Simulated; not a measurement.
# λ, α²F and ρ(T) of YbAl3 (Pm-3m)

Wanted: the electron–phonon coupling λ, α²F(ω) and the phonon-limited resistivity of YbAl3 (Pm-3m), on meshes from cheap to dear.

Program: an electronic-structure code. Level of theory: DFT PBEsol, scalar-relativistic, plane waves, PAW. Results are calculated unless marked as measured.

Experimental background.

“Phonons, Q-dependent Kondo spin fluctuations, and 4itf/phonon resonance in YbAl3” (2020, arxiv:2007.01373) quotes from earlier work for YbAl3 (quoted from earlier work): Sommerfeld coefficient γ (electronic specific heat coefficient, order of magnitude) 40 mJ/(mol K²).

**1. Set-up**

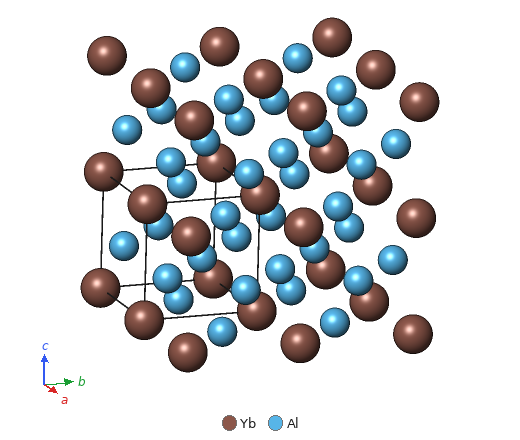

The cell as given, slightly off an axis (ytterbium brown, aluminium blue). 2×2×2 cells are drawn. Some periodic images of atoms are drawn too.

As a file:

```cif
data_structure
_symmetry_space_group_name_H-M 'Pm-3m'
_symmetry_Int_Tables_number 221
_cell_length_a 4.2921
_cell_length_b 4.2921
_cell_length_c 4.2921
_cell_angle_alpha 90.000
_cell_angle_beta 90.000
_cell_angle_gamma 90.000
_cell_volume 79.07
loop_
_atom_site_label
_atom_site_type_symbol
_atom_site_symmetry_multiplicity
_atom_site_Wyckoff_symbol
_atom_site_fract_x
_atom_site_fract_y
_atom_site_fract_z
_atom_site_occupancy
Yb1 Yb 1 a 0.00000 0.00000 0.00000 1
Al1 Al 3 c 0.00000 0.50000 0.50000 1
```

**2. Relaxing cell and atoms**

The structure is brought to rest under this functional.

Contents of input.yaml:

```yaml
crystal:
  lattice:
    - [4.2921, 0.0, 0.0]
    - [0.0, 4.2921, 0.0]
    - [0.0, 0.0, 4.2921]
  atoms:
    - { symbol: Yb, position: [0.0, 0.0, 0.0] }
    - { symbol: Al, position: [0.0, 0.5, 0.5] }
    - { symbol: Al, position: [0.5, 0.5, 0.0] }
    - { symbol: Al, position: [0.5, 0.0, 0.5] }
kpoints:
  mp_grid: { grid: [8, 8, 8] }
hamiltonian:
  xc: pbesol
scf:
  occupations: { method: gaussian, width: 0.1 }
output:
  forces: true
  stress: true
  eigenvalues: true
  write_density: true
  write_potential: true
  elf: true
  volumetric_format: npy
relax:
  adjacent_minimum: "off"
  f_tol: 0.005
  max_steps: 80
  cell: { stress_tol: 0.05 }
```

The run is started by

```sh
dft run input.yaml --threads 4 --pin off --max-ram 10240MiB --backend cpu --events-out ev --progress --plain --runs-dir out
```

Numbers of over 12 decimals in the logs are rounded to 6 here.

What it wrote:

```text
Engine: dft, aarch64-unknown-linux-gnu
Pseudopotentials: kind: paw
Pseudopotential: Yb, paw, valence charge 24, recommended cutoff 420 eV (normal), Yb.paw
Pseudopotential: Al, paw, valence charge 3, recommended cutoff 420 eV (normal), Al.paw
Functional definition: PBEsol
  exchange = pbesol_x
  correlation = pbesol_c
Crystal: 4 atoms, lattice volume = 79.070 Å³
Basis set: ecut = 420 eV, 1551 PW (Γ), exchange–correlation on 60×60×60 points (8 copies of the dense FFT grid, shifted against one another)
Bands: 21, of which v1, the nominal top of the filled ones, is band 17 counted from 1 (16 counted from 0)
Symmetry: 48 space group operations
Space group: Pm-3m (ITA 221), of the structure as read, at distance tolerance 4.3e-5 Å
k-points: 35 of 512
Non-local potential: Yb, projectors of the file, l = 0: 3, l = 1: 2, l = 2: 2, l = 3: 3
Non-local potential: Al, projectors of the file, l = 0: 2, l = 1: 2, l = 2: 1
PAW form: soft (Blöchl's): semilocal exchange-correlation on the pseudo side does not see the compensation charge
PAW frozen core: Yb, regenerated for the run's functional, and the local potential with it (the file was generated under x = pbe(κ = 0.804, μ = 0.219515), c = pbe(β = 0.066725))
PAW frozen core: Al, regenerated for the run's functional, and the local potential with it (the file was generated under x = pbe(κ = 0.804, μ = 0.219515), c = pbe(β = 0.066725))
PAW one-centre angular grid: Yb, 590 points (default); XC on 64 Gauss nodes
PAW one-centre angular grid: Al, 110 points (default); XC on 64 Gauss nodes
Initial density: superposition of atomic densities (neutral atoms: chi_scale 0, normalization atom), corrected by the library's trained network
Initial wavefunctions: pseudopotential atomic-orbital guess
Functional: x = pbesol(κ = 0.804, μ = 0.123457), c = pbesol(β = 0.046)
SCF iter   1: F=—  HF=-15251.565741 eV  |F-HF|=—  |Δ(HF+E_count)|=         —  Δρ=1.12e-2  dr2=1.16e-1  ethr=1.77e-3  ⟨swp⟩=6.5  Hψ=4024  notcnv=0
preconditioner: auto → Kerker (q_TF=auto, 2.359 Å⁻¹)  [metal: Δε(μ)=0.043 eV  Ē_g=4.260 eV  σ=0.100 eV  W_gap=0.24  n_scr=18 (ndim 8)  ℏωp=20.9 eV  f_vac=0.000  D(μ)=1.81/eV (n_scr^D=6)]
SCF iter   2: F=—  HF=-15251.558725 eV  |F-HF|=—  |Δ(HF+E_count)|=   7.02e-3  Δρ=4.13e-3  dr2=2.14e-2  ethr=3.50e-4  ⟨swp⟩=1.6  Hψ=1051  notcnv=0
SCF iter   3: F=—  HF=-15251.556137 eV  |F-HF|=—  |Δ(HF+E_count)|=   2.59e-3  Δρ=1.60e-3  dr2=4.05e-3  ethr=6.49e-5  ⟨swp⟩=1.5  Hψ=909  notcnv=0
SCF iter   4: F=—  HF=-15251.555670 eV  |F-HF|=—  |Δ(HF+E_count)|=   4.67e-4  Δρ=3.56e-4  dr2=1.76e-4  ethr=1.23e-5  ⟨swp⟩=1.7  Hψ=858  notcnv=0
SCF iter   5: F=—  HF=-15251.555661 eV  |F-HF|=—  |Δ(HF+E_count)|=   9.75e-6  Δρ=1.22e-4  dr2=7.71e-6  ethr=5.33e-7  ⟨swp⟩=2.2  Hψ=1267  notcnv=0
SCF iter   6: F=—  HF=-15251.555698 eV  |F-HF|=—  |Δ(HF+E_count)|=   3.72e-5  Δρ=5.69e-5  dr2=2.41e-6  ethr=2.33e-8  ⟨swp⟩=2.2  Hψ=1249  notcnv=0
SCF iter   7: F=—  HF=-15251.555697 eV  |F-HF|=—  |Δ(HF+E_count)|=   1.02e-6  Δρ=7.14e-6  dr2=4.36e-8  ethr=3.03e-10  ⟨swp⟩=10.4  Hψ=6451  notcnv=0
SCF iter   8: F=-15251.555697 eV  HF=-15251.555697 eV  |F-HF|=4.69e-9  |Δ(HF+E_count)|=   7.62e-8  Δρ=1.11e-6  dr2=8.66e-10  ethr=1.32e-10  ⟨swp⟩=9.1  Hψ=5190  notcnv=0
SCF 1 converged in 8 iterations: F = -15251.555697 eV  dr2 = 8.66e-10
  greatest PAW one-centre occupation: 0.997 electrons in one spin orbital (limit 2), on the Yb atom at site 0 (counted from 0), in its partial waves of l = 0
relax step   1: F+E_penalty+E_count = -15251.55569665 eV  Δ(F+E_penalty+E_count) = +0.000e0 eV  max|allowed force component| = 6.327e-31 eV/Å  Δτ_max = 0.0000 Å  P = -5.131 GPa  Ω = 79.070 Å³  (8 SCF iters, dr2 threshold 1.00e-7 eV, accepted)
Crystal: 4 atoms, lattice volume = 70.066 Å³
Basis set: ecut = 420 eV, 1357 PW (Γ), exchange–correlation on 60×60×60 points (8 copies of the dense FFT grid, shifted against one another)
Initial density: handed on by an earlier stage of this run
Initial wavefunctions: those handed on with the density
SCF iter   1: F=—  HF=-15251.770941 eV  |F-HF|=—  |Δ(HF+E_count)|=         —  Δρ=6.37e-2  dr2=2.46e0  ethr=3.10e-3  ⟨swp⟩=6.8  Hψ=3942  notcnv=0
preconditioner: auto → Kerker (q_TF=auto, 2.407 Å⁻¹)  [metal: Δε(μ)=0.029 eV  Ē_g=8.489 eV  σ=0.100 eV  W_gap=0.16  n_scr=18 (ndim 8)  ℏωp=24.7 eV  f_vac=0.000  D(μ)=5.22/eV (n_scr^D=56)]
SCF iter   2: F=—  HF=-15251.667065 eV  |F-HF|=—  |Δ(HF+E_count)|=   1.04e-1  Δρ=2.82e-2  dr2=5.08e-1  ethr=3.10e-3  ⟨swp⟩=1.7  Hψ=1063  notcnv=0
SCF iter   3: F=—  HF=-15251.636510 eV  |F-HF|=—  |Δ(HF+E_count)|=   3.06e-2  Δρ=9.48e-3  dr2=6.56e-2  ethr=1.54e-3  ⟨swp⟩=1.2  Hψ=736  notcnv=0
SCF iter   4: F=—  HF=-15251.632858 eV  |F-HF|=—  |Δ(HF+E_count)|=   3.65e-3  Δρ=2.53e-3  dr2=5.75e-3  ethr=1.99e-4  ⟨swp⟩=1.1  Hψ=734  notcnv=0  defer=2
SCF iter   5: F=—  HF=-15251.632441 eV  |F-HF|=—  |Δ(HF+E_count)|=   4.17e-4  Δρ=4.80e-4  dr2=2.11e-4  ethr=1.74e-5  ⟨swp⟩=1.2  Hψ=774  notcnv=0  defer=2
SCF iter   6: F=—  HF=-15251.632381 eV  |F-HF|=—  |Δ(HF+E_count)|=   6.09e-5  Δρ=2.64e-4  dr2=5.36e-5  ethr=6.38e-7  ⟨swp⟩=2.0  Hψ=1283  notcnv=0  defer=5
SCF iter   7: F=—  HF=-15251.632458 eV  |F-HF|=—  |Δ(HF+E_count)|=   7.76e-5  Δρ=1.06e-4  dr2=5.88e-6  ethr=1.62e-7  ⟨swp⟩=1.7  Hψ=901  notcnv=0  defer=5
SCF iter   8: F=—  HF=-15251.632452 eV  |F-HF|=—  |Δ(HF+E_count)|=   5.97e-6  Δρ=5.12e-5  dr2=2.06e-6  ethr=1.78e-8  ⟨swp⟩=2.1  Hψ=1273  notcnv=0  defer=6
SCF iter   9: F=-15251.632452 eV  HF=-15251.632452 eV  |F-HF|=1.82e-7  |Δ(HF+E_count)|=   2.40e-7  Δρ=7.74e-6  dr2=3.29e-8  ethr=1.21e-9  ⟨swp⟩=8.9  Hψ=5813  notcnv=0
SCF 2 converged in 9 iterations: F = -15251.632452 eV  dr2 = 3.29e-8
relax step   2: F+E_penalty+E_count = -15251.63245178 eV  Δ(F+E_penalty+E_count) = -7.676e-2 eV  max|allowed force component| = 2.732e-31 eV/Å  Δτ_max = 0.0000 Å  P = +3.401 GPa  Ω = 70.066 Å³  energy of the carried Pulay correction = +2.209e-3 eV  (9 SCF iters, dr2 threshold 4.00e-7 eV, accepted)
Crystal: 4 atoms, lattice volume = 73.397 Å³
Basis set: ecut = 420 eV, 1365 PW (Γ), exchange–correlation on 60×60×60 points (8 copies of the dense FFT grid, shifted against one another)
iter 1 solved again at ethr=6.18e-4 eV; its pass at ethr=3.10e-3 eV (dr2=2.04e-1 eV) is discarded
SCF iter   1: F=—  HF=-15251.681223 eV  |F-HF|=—  |Δ(HF+E_count)|=         —  Δρ=1.81e-2  dr2=2.05e-1  ethr=6.18e-4  ⟨swp⟩=1.0  Hψ=4834  notcnv=0
preconditioner: auto → Kerker (q_TF=auto, 2.388 Å⁻¹)  [metal: Δε(μ)=0.048 eV  Ē_g=8.664 eV  σ=0.100 eV  W_gap=0.26  n_scr=18 (ndim 8)  ℏωp=24.1 eV  f_vac=0.000  D(μ)=1.68/eV (n_scr^D=6)]
SCF iter   2: F=—  HF=-15251.663279 eV  |F-HF|=—  |Δ(HF+E_count)|=   1.79e-2  Δρ=5.02e-3  dr2=1.66e-2  ethr=6.18e-4  ⟨swp⟩=1.6  Hψ=788  notcnv=0
SCF iter   3: F=—  HF=-15251.661063 eV  |F-HF|=—  |Δ(HF+E_count)|=   2.22e-3  Δρ=1.01e-3  dr2=9.11e-4  ethr=5.03e-5  ⟨swp⟩=1.7  Hψ=852  notcnv=0
SCF iter   4: F=—  HF=-15251.660922 eV  |F-HF|=—  |Δ(HF+E_count)|=   1.40e-4  Δρ=3.86e-4  dr2=1.06e-4  ethr=2.76e-6  ⟨swp⟩=2.1  Hψ=1160  notcnv=0
SCF iter   5: F=—  HF=-15251.661041 eV  |F-HF|=—  |Δ(HF+E_count)|=   1.18e-4  Δρ=1.23e-4  dr2=1.25e-5  ethr=3.21e-7  ⟨swp⟩=2.0  Hψ=1308  notcnv=0
SCF iter   6: F=—  HF=-15251.661036 eV  |F-HF|=—  |Δ(HF+E_count)|=   4.96e-6  Δρ=1.56e-4  dr2=1.67e-5  ethr=3.78e-8  ⟨swp⟩=2.2  Hψ=1291  notcnv=0
SCF iter   7: F=—  HF=-15251.661034 eV  |F-HF|=—  |Δ(HF+E_count)|=   1.76e-6  Δρ=5.82e-5  dr2=2.15e-6  ethr=3.78e-8  ⟨swp⟩=1.0  Hψ=743  notcnv=0
SCF iter   8: F=—  HF=-15251.661034 eV  |F-HF|=—  |Δ(HF+E_count)|=   3.90e-7  Δρ=2.95e-6  dr2=8.04e-9  ethr=1.21e-9  ⟨swp⟩=10.3  Hψ=5841  notcnv=0
SCF iter   9: F=-15251.661033 eV  HF=-15251.661033 eV  |F-HF|=4.25e-9  |Δ(HF+E_count)|=   6.45e-8  Δρ=1.01e-6  dr2=6.82e-10  ethr=2.44e-11  ⟨swp⟩=9.7  Hψ=5427  notcnv=0
SCF 3 converged in 9 iterations: F = -15251.661033 eV  dr2 = 6.82e-10
relax step   3: F+E_penalty+E_count = -15251.66103349 eV  Δ(F+E_penalty+E_count) = -2.858e-2 eV  max|allowed force component| = 3.780e-31 eV/Å  Δτ_max = 0.0000 Å  P = -0.418 GPa  Ω = 73.397 Å³  energy of the carried Pulay correction = +1.361e-3 eV  (9 SCF iters, dr2 threshold 4.00e-7 eV, accepted)
[...]
relax step   4: F+E_penalty+E_count = -15251.66166277 eV  Δ(F+E_penalty+E_count) = -6.293e-4 eV  max|allowed force component| = 2.999e-31 eV/Å  Δτ_max = 0.0000 Å  P = -0.015 GPa  Ω = 73.006 Å³  energy of the carried Pulay correction = +1.459e-3 eV  (6 SCF iters, dr2 threshold 4.00e-7 eV, accepted)
Initial wavefunctions: pseudopotential atomic-orbital guess (no wavefunctions were taken with the density)
iter 1 solved again at ethr=2.75e-7 eV; its pass at ethr=3.10e-3 eV (dr2=9.09e-5 eV) is discarded
SCF iter   1: F=—  HF=-15251.660542 eV  |F-HF|=—  |Δ(HF+E_count)|=         —  Δρ=3.95e-5  dr2=1.59e-7  ethr=2.75e-7  ⟨swp⟩=3.5  Hψ=6189  notcnv=0
preconditioner: auto → Kerker (q_TF=auto, 2.390 Å⁻¹)  [metal: Δε(μ)=0.068 eV  Ē_g=8.580 eV  σ=0.100 eV  W_gap=0.37  n_scr=18 (ndim 8)  ℏωp=24.2 eV  f_vac=0.000  D(μ)=2.00/eV (n_scr^D=18)]
SCF iter   2: F=—  HF=-15251.660626 eV  |F-HF|=—  |Δ(HF+E_count)|=   8.45e-5  Δρ=3.30e-5  dr2=4.40e-7  ethr=4.80e-10  ⟨swp⟩=3.1  Hψ=1653  notcnv=0
SCF iter   3: F=—  HF=-15251.660626 eV  |F-HF|=—  |Δ(HF+E_count)|=   1.37e-7  Δρ=1.12e-5  dr2=9.18e-8  ethr=4.80e-10  ⟨swp⟩=2.0  Hψ=1312  notcnv=0
SCF iter   4: F=—  HF=-15251.660626 eV  |F-HF|=—  |Δ(HF+E_count)|=   1.60e-8  Δρ=3.01e-6  dr2=6.60e-9  ethr=2.78e-10  ⟨swp⟩=2.0  Hψ=979  notcnv=0
iter 5 did not close the SCF: its close was put off for the readings that it lacked (scf_convergence_deferred on its scf_iter line)
SCF iter   5: F=-15251.660626 eV  HF=-15251.660626 eV  |F-HF|=6.18e-11  |Δ(HF+E_count)|=   1.35e-9  Δρ=4.82e-7  dr2=3.96e-11  ethr=2.00e-11  ⟨swp⟩=2.5  Hψ=1302  notcnv=0
SCF iter   6: F=-15251.660626 eV  HF=-15251.660626 eV  |F-HF|=0.00e0  |Δ(HF+E_count)|=  5.82e-11  Δρ=1.10e-7  dr2=6.44e-12  ethr=1.00e-12  ⟨swp⟩=6.1  Hψ=4393  notcnv=0
SCF 5 converged in 6 iterations: F = -15251.660626 eV  dr2 = 6.44e-12
relax step   5: F+E_penalty+E_count = -15251.66062614 eV  Δ(F+E_penalty+E_count) = +1.037e-3 eV  max|allowed force component| = 1.869e-31 eV/Å  Δτ_max = 0.0000 Å  P = -0.037 GPa  Ω = 73.006 Å³  stress off target by 3.74e-2 GPa  SCF on the basis re-selected at this cell (its energy is not comparable with the rows above)  (6 SCF iters)
basis re-selected at this cell: Δ(F+E_penalty+E_count) = +1.037e-3 eV, ΔP = -0.023 GPa vs the last step (what re-selecting the basis moved, of the pressure what is left beyond the Pulay correction that the steps carried, after the strain that the cell walked since its last selection, with what the two solves' SCF thresholds leave and, on support functions, any second-order correction that the steps lacked; it is no m [...]
SCF converged after 6 iterations
Free energy (F): -15251.660626 eV
Harris-Foulkes:  -15251.660626 eV  (|F-HF|=0.00e0)
Internal energy: -15251.650642 eV  (E = F + TS)
E sigma→0 (E₀):  -15251.655634 eV
Entropy (-TS):   -0.009984 eV (-2.496 meV/atom)
Fermi energy:    10.246314 eV
--- Per-component energies (eV) ---
  E_band       = 50.576617
  E_kinetic    = 436.632095
  E_local      = -7113.258165  (includes V_loc(G=0)·N_el)
  E_nonlocal   = 565.324405
  E_hartree    = 3169.758329
  E_xc         = -285.905774
  E_vxc        = -297.684864  (∫ρ·V_xc dr)
  E_paw        = -8590.388564  (= ΣΔE_a)
  E_vpaw       = 120.046271  (= ΣTr[D̂ρ^β])
  E_aug_tail   = -0.000005  (compensation charges beyond the density's cutoff)
  E_ewald      = -3434.999572
  E_core_change = 1.186611  (= ΣΔE_core)
  E_smearing   = -0.009984  (= −TS)
  E_closure    = -0.000000  (closes the sum)
  Σ components = -15251.660626   (vs F -15251.660626, Δ=0.00e0)
--- Forces (eV/Å), atoms counted from 1 ---
  atom   1  Yb    -0.00000000    -0.00000000     0.00000000
  atom   2  Al     0.00000000    -0.00000000    -0.00000000
  atom   3  Al    -0.00000000     0.00000000     0.00000000
  atom   4  Al    -0.00000000     0.00000000     0.00000000
  max |Σ_I F_I| component: 3.70e-31 eV/Å
--- Stress (GPa, compression-positive) ---
       -0.037434       0.000000       0.000000
        0.000000      -0.037434       0.000000
        0.000000       0.000000      -0.037434
  P = ⅓ Tr σ = -0.0374 GPa (-0.374 kbar)
--- Band table (eV; the first three rows and the last of 35) ---
  k-point 0: bands = [... 13 lower, 9.8294, 10.0787, 10.0787, 10.0787, 11.9096, 13.0150, 13.0150, 13.0150]
  k-point 1: bands = [... 13 lower, 9.8262, 10.0485, 10.0485, 10.1435, 12.5931, 12.7275, 12.7275, 13.0980]
  k-point 2: bands = [... 13 lower, 9.8187, 9.9664, 9.9664, 10.5877, 12.3351, 12.3351, 12.9728, 13.3204]
  k-point 34: bands = [... 13 lower, 9.8253, 9.8628, 9.8628, 9.8628, 9.8983, 11.5608, 15.6250, 15.6250]
--- Relaxed structure (4 steps of the walk, 4 accepted, 1 SCFs on fresh bases) ---
  F+E_penalty+E_count = -15251.66062614 eV   max|allowed force component| = 1.869e-31 eV/Å   (the final SCF, on the basis selected at the relaxed cell)
  cell:  # Å, volume = 73.0059 Å³
    - [4.179452, 0, 0]
    - [0, 4.179452, 0]
    - [0, 0, 4.179452]
  atoms:
    - { symbol: Yb, position: [0, 0, 0] }
    - { symbol: Al, position: [0, 0.5, 0.5] }
    - { symbol: Al, position: [0.5, 0.5, 0] }
    - { symbol: Al, position: [0.5, 0, 0.5] }
```

It took 5.2 s on 4 threads of Arm Neoverse V2, shared host; peak memory 0.41 GiB; 19 s of CPU time.

The steps of the relaxation:

| step | energy less that of the first step (eV) | largest force component (eV/Å) | pressure (GPa) | volume (Å³) |
| --- | --- | --- | --- | --- |
| 1 | 0.0000 | 0.0000 | -5.13 | 79.07 |
| 2 | -0.0768 | 0.0000 | 3.40 | 70.07 |
| 3 | -0.1053 | 0.0000 | -0.42 | 73.40 |
| 4 | -0.1060 | 0.0000 | -0.01 | 73.01 |
| 5* | -0.1049 | 0.0000 | -0.04 | 73.01 |

Relaxation steps marked * repeat the geometry before them on a plane-wave basis chosen anew for their cell, so energy and pressure can jump there.

The run keeps the 48 symmetry operations that it works with, so distortions that break them were not tested.

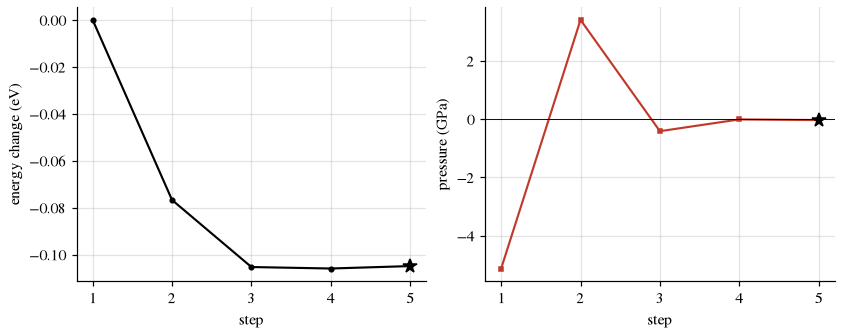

Energy and pressure along the relaxation. Stars mark steps on a basis chosen anew.

| conventional cell, symmetrised | before | after | change |
| --- | --- | --- | --- |
| a (Å) | 4.292 | 4.179 | -2.6 % |
| b (Å) | 4.292 | 4.179 | -2.6 % |
| c (Å) | 4.292 | 4.179 | -2.6 % |
| volume (Å³/atom) | 19.77 | 18.25 | -7.7 % |

Numbers from this step:

- pressure: -0.03743 GPa
- volume per atom: 18.25 Å³
- metallic on mesh: yes
- gap on the k-mesh: 0 eV

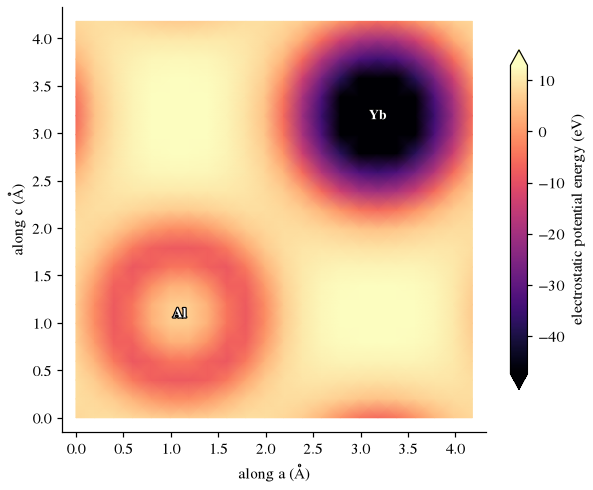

Electrostatic potential energy in the ac plane at fractional y = 0.000, with atoms of Yb and Al within 0.2 Å of it. With pseudopotentials it is smooth inside the atoms' cores, unlike the true potential. The map starts off the cell's origin, so that atoms lie inside it.

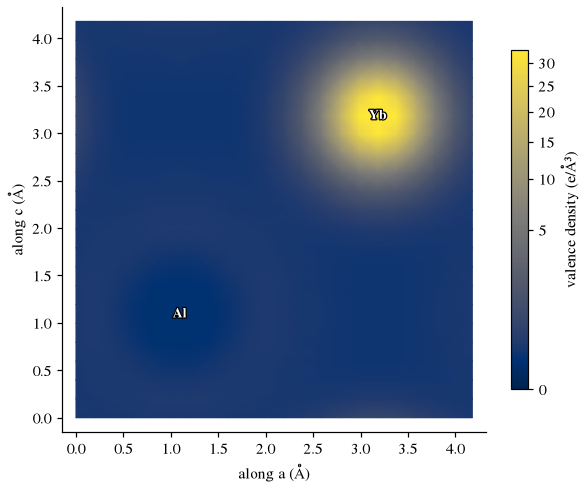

Valence density in the ac plane at fractional y = 0.000, with atoms of Yb and Al within 0.2 Å of it. It is the smooth field of the valence electrons, not physical close to the nuclei. The map starts off the cell's origin, so that atoms lie inside it. The colour scale is stretched toward low values.

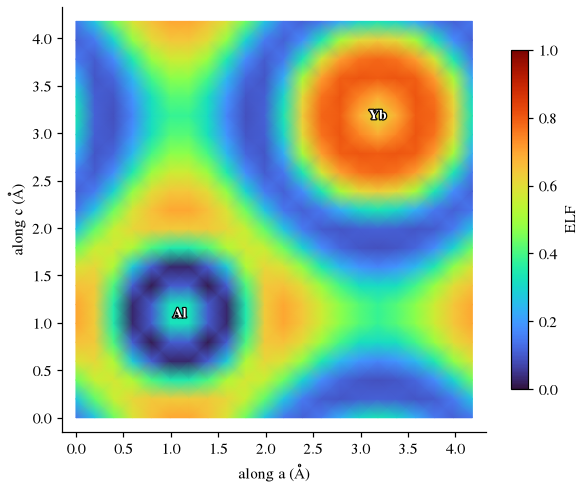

ELF in the ac plane at fractional y = 0.000, with atoms of Yb and Al within 0.2 Å of it. It is the smooth field of the valence electrons, not physical close to the nuclei. The map starts off the cell's origin, so that atoms lie inside it.

The largest force is now zero by symmetry and the largest stress component 0.037 GPa, small enough for phonons.

(Continued in part 2 of 3.)

[Logs are printed without paths, hosts, clocks, repeated set-up lines and the standing remarks that a program may print on its own settings, such as how far it seeks lower states.]

[Hosts, paths, dates, database ids (printed as entryN), source tags and the programs' standing remarks are cut or masked in the printed files.]
